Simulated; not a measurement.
# Si on the S site in MgS: how the atoms around it move

Si on the S site in MgS, a crystal with space group Fm3̄m: charge state −2, in a supercell of 54 atoms. The atoms were relaxed with PBEsol.

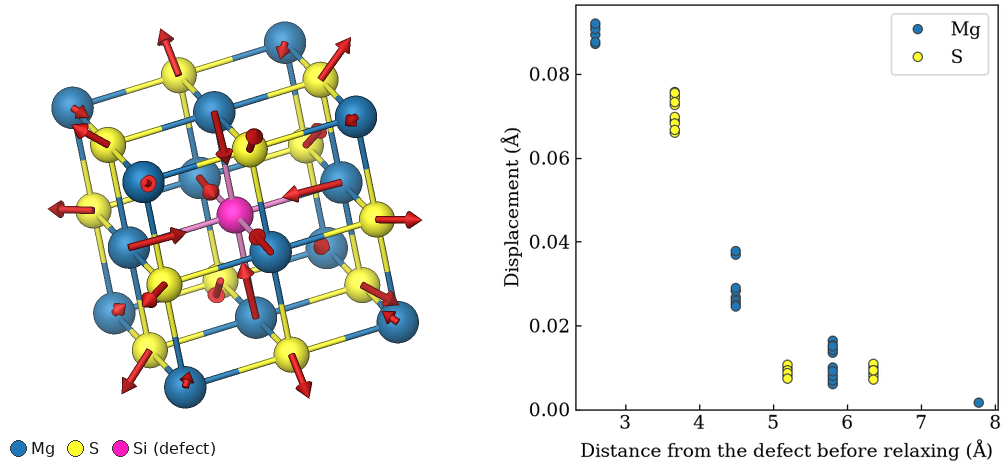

Left: the surroundings of the defect before relaxing, with arrows 16 times as long as the displacements. Right: how far each other atom moves.

The nearest neighbours of the Si atom are six Mg. Their distance from it shrinks from 2.59 to 2.50 Å on average. The largest displacement of another atom is 0.09 Å; beyond 5.5 Å, half the shortest distance between a defect and its periodic image, no atom moves by more than 0.02 Å.

Run time: 43 s on 4 threads of Arm Neoverse V2, shared host (relaxation of atoms, PBEsol, Mg27SiS26, 54 atoms, charge -2, k-mesh 1×1×1, cutoff 420 eV).
